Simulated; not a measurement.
# Relaxation around Ta on the Al site in Al₂O₃

Ta on the Al site in Al₂O₃, a crystal with space group R3̄c: charge state +2, in a supercell of 80 atoms. The atoms were relaxed with PBEsol.

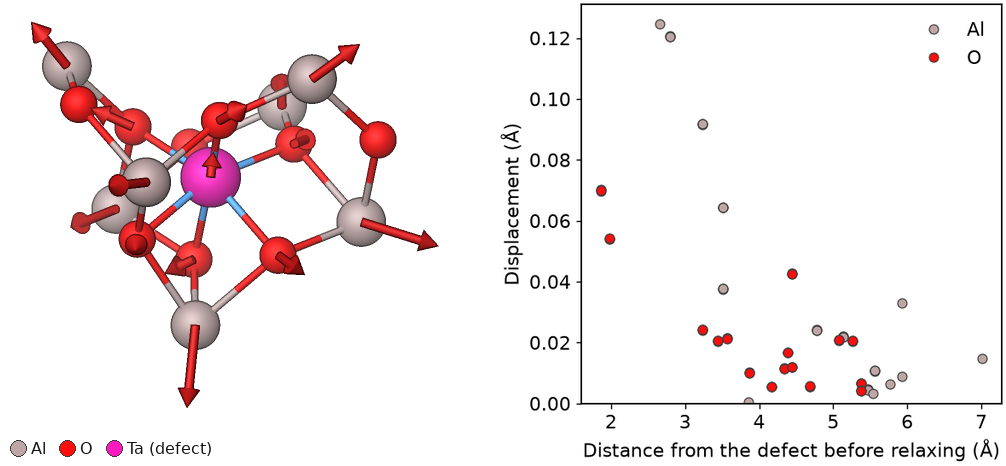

Left: the surroundings of the defect before relaxing, with arrows 12 times as long as the displacements. Right: how far each other atom moves.

The nearest neighbours of the Ta atom are six O. Their distance from it grows from 1.92 to 1.97 Å on average. The largest displacement of another atom is 0.12 Å; beyond 4.8 Å, half the shortest distance between a defect and its periodic image, no atom moves by more than 0.04 Å.

Run time: 47 s on 4 threads of Arm Neoverse V1, shared host (relaxation of atoms, PBEsol, TaAl31O48, 80 atoms, charge +2, k-mesh 1×1×1, cutoff 420 eV).
